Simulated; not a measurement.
# ScGa₃: crystal structure

ScGa₃ (space group Pm3̄m, No. 221), with a = 4.124 Å. The picture shows the structure after relaxing cell and atoms with PBE.

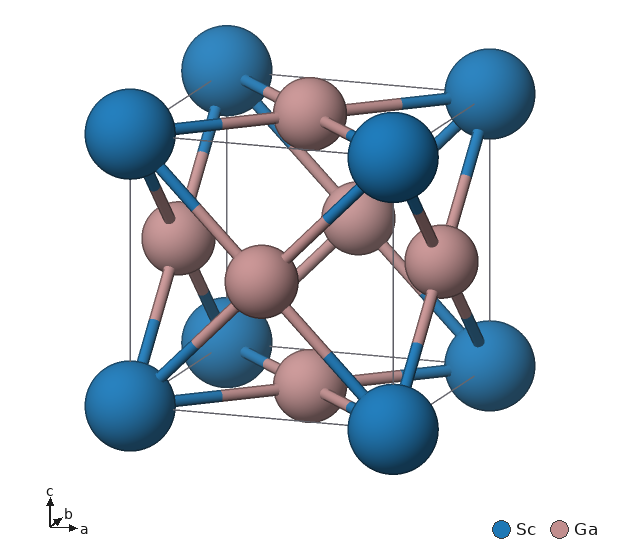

The frame is the conventional cell.

Each Sc has twelve Ga neighbours, 2.92 Å away, at the corners of a regular cuboctahedron. Each Ga has four Sc neighbours, 2.92 Å away, in a flat square.

With 1 formula unit in a cell of 70.1 Å³ the density is 6.02 g/cm³. The relaxed cell's volume is 2.2 % larger than the measured one.

Run time: 9.2 s on 4 threads of Intel Xeon at 2.70GHz, shared host (cell relaxation, PBE, ScGa3, 4 atoms, k-mesh 8×8×8, cutoff 420 eV).
